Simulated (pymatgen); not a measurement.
# LiV₂O₅: X-ray and neutron lines compared

LiV₂O₅ (space group Pmmn, No. 59); a = 3.622 Å, b = 11.489 Å and c = 4.727 Å (computed by DFT). Both patterns were computed from this one structure by kinematic theory, for Co Kα₁ radiation (1.7890 Å) and neutrons of 1.5402 Å (nuclear scattering alone). The axis Q = 4π sin θ/λ doesn’t depend on the wavelength, so lines of the same planes stand at the same place.

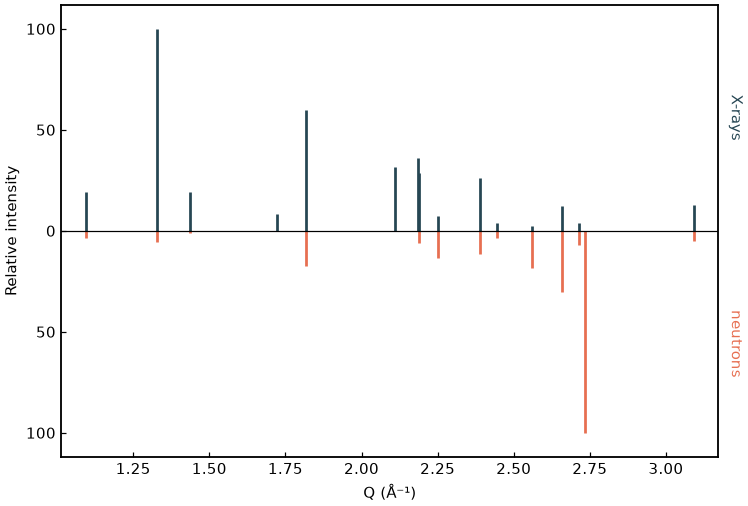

In the range that both cover, (001) (d = 4.727 Å) is the strongest line with X-rays and (131) (d = 2.299 Å) with neutrons. (001) goes from 100 % with X-rays to 6 % with neutrons. X-rays scatter from electrons, so V with 23 of them outweighs Li with 3, and the atoms' scattering falls off towards high Q. Neutrons scatter from nuclei, without such a fall-off, and with scattering lengths that have nothing to do with the number of electrons: −0.4 fm for V, 5.8 fm for O and −1.9 fm for Li. The negative sign of V and Li means a phase opposite to that of the other nuclei. The X-ray pattern was computed with B factors of 0.4 to 0.7 Å², the neutron pattern with B factors of 0.8 to 1.2 Å². Both patterns are scaled to their strongest line in the range shown; lines under about 1 % are missing. Whether LiV₂O₅ takes this structure at room conditions isn't tested here.

Measured cost of the runs behind these results (pymatgen, LiV2O5), all on 1 thread of Arm Neoverse V1, shared host:

| run | wall time |
| --- | --- |
| X-ray powder pattern | 2 s |
| neutron powder pattern | 2 s |
